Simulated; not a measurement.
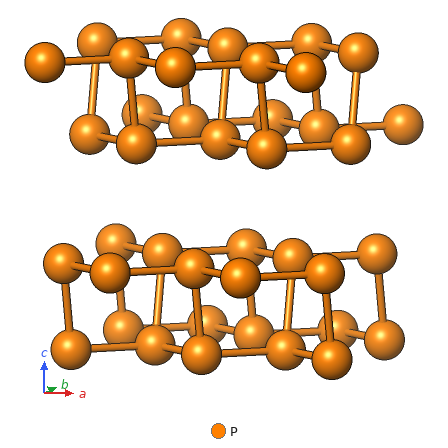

System: O on a slab of content P. The picture shows the clean slab (repeated in the plane, vacuum cut away).

Structure:
```xyz
8
Lattice="3.3225 0.0000 0.0000 0.0000 4.1669 0.0000 0.0000 0.0000 24.2641" Properties=species:S:1:pos:R:3 pbc="T T T"
P     1.6612    3.8673    8.5000
P     0.0000    2.3831    8.5000
P     1.6612    0.2996   10.6684
P     0.0000    1.7838   10.6684
P     0.0000    3.8661   13.5872
P     1.6612    2.3842   13.5872
P     0.0000    0.3052   15.7506
P     1.6612    1.7783   15.7506
```

One of the inputs:
```
crystal:
  lattice:
    - [3.3225243309, 0.0, 0.0]
    - [0.0, 4.1668622004, 0.0]
    - [0.0, 0.0, 26.2641153283]
  atoms:
    - { symbol: P, position: [0.5, 0.9280971962, 0.3236354964] }
    - { symbol: P, position: [0.0, 0.5719028038, 0.3236354964] }
    - { symbol: P, position: [0.5, 0.0719028038, 0.4061950989] }
    - { symbol: P, position: [0.0, 0.4280971962, 0.4061950989] }
    - { symbol: P, position: [0.0, 0.9278178076, 0.5173263509] }
    - { symbol: P, position: [0.5, 0.5721821924, 0.5173263509] }
    - { symbol: P, position: [0.0, 0.0732359302, 0.5997013578] }
    - { symbol: P, position: [0.5, 0.4267640698, 0.5997013578] }
    - { symbol: O, position: [0.0, 0.0732359302, 0.6659514476] }
basis:
  ecutwfc: 420
kpoints:
  mp_grid: { grid: [9, 7, 1] }
hamiltonian:
  xc: pbe
  dispersion: d3bj
scf:
  occupations: { method: gaussian, width: 0.1 }
output:
  forces: true
  eigenvalues: true
relax:
  adjacent_minimum: "off"
  f_tol: 0.03
  max_steps: 70
  constraints: [{ sites: [0, 1, 2, 3] }]
efield:
  axis: 3
  dipole_correction: true
  ramp_width: 0.04
```

Command:
```bash
dft run input.yaml --threads 1 --pin off --max-ram 2560MiB --backend cpu --events-out ev --progress --plain --runs-dir out
```

Method: adsorption at several starting sites on a slab cut from the named crystal, one adsorbate a surface cell, the lower planes held, the adsorption energy counts from the clean slab and the free, spin-polarised adsorbate, negative where bound, plane waves with PAW datasets, Γ-centred k mesh. Level: PBE with D3(BJ), no spin polarisation.

- crystal formula: P
- crystal space group number: 64
- Miller index h: 0
- Miller index k: 1
- Miller index l: 0
- top plane: P
- bottom plane: P
- planes: 4
- surface cell: (1, 1)
- slab thickness as cut: 7.26 Å
- vacuum: 17 Å
- surface area: 13.85 Å²
- wave cutoff: 420 eV
- k mesh: 9×7×1
- occupations: Gaussian
- smearing width: 0.1 eV
- boundary: dipole corrected
- adsorbate: O

Sites are named by a rule of distances and placed in fractions of the cell vectors a and b; the slab's top layers relax too; key: 1 = top site at (0.00, 0.07); 2 = hollow site at (0.50, 0.86).

Predict the adsorption energy of each starting site.

The adsorbate slid sideways from no. 1 (by 1.1 Å) and no. 2 (by 1.2 Å). Among these starts the lowest is no. 1, at −4.996 eV; no. 2 is 0.477 eV higher. The height over highest slab atom, in Å, is 0.702 for no. 1 and −1.375 for no. 2. The lateral move, in Å, is 1.07 for no. 1 and 1.25 for no. 2. The dipole change, in e Å, is −0.114 for no. 1 and −0.020 for no. 2.

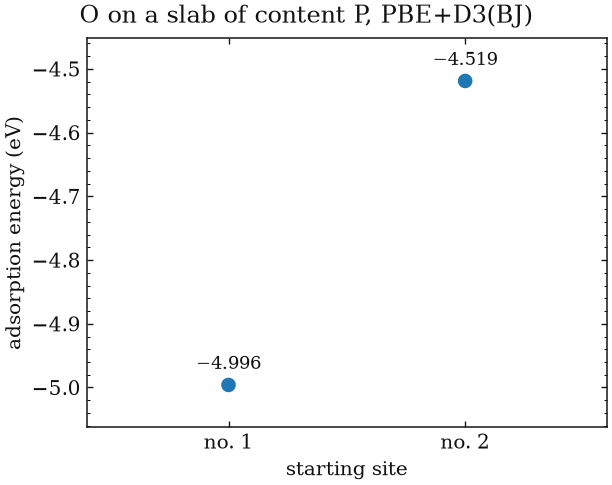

Limits of the calculation: a crossing between the sampled k points may be missed; odd k mesh can miss points on the zone edge.

Run times: 3 timed runs behind this (PBE+D3(BJ) relaxation; inputs of 8 to 9 atoms) took 1.7 to 12 min of wall time each, on one thread of Arm Neoverse N1 or Intel Xeon at 2.5 GHz (Skylake/Cascade Lake). The hosts were shared, so the times are rough. The program was a development build.
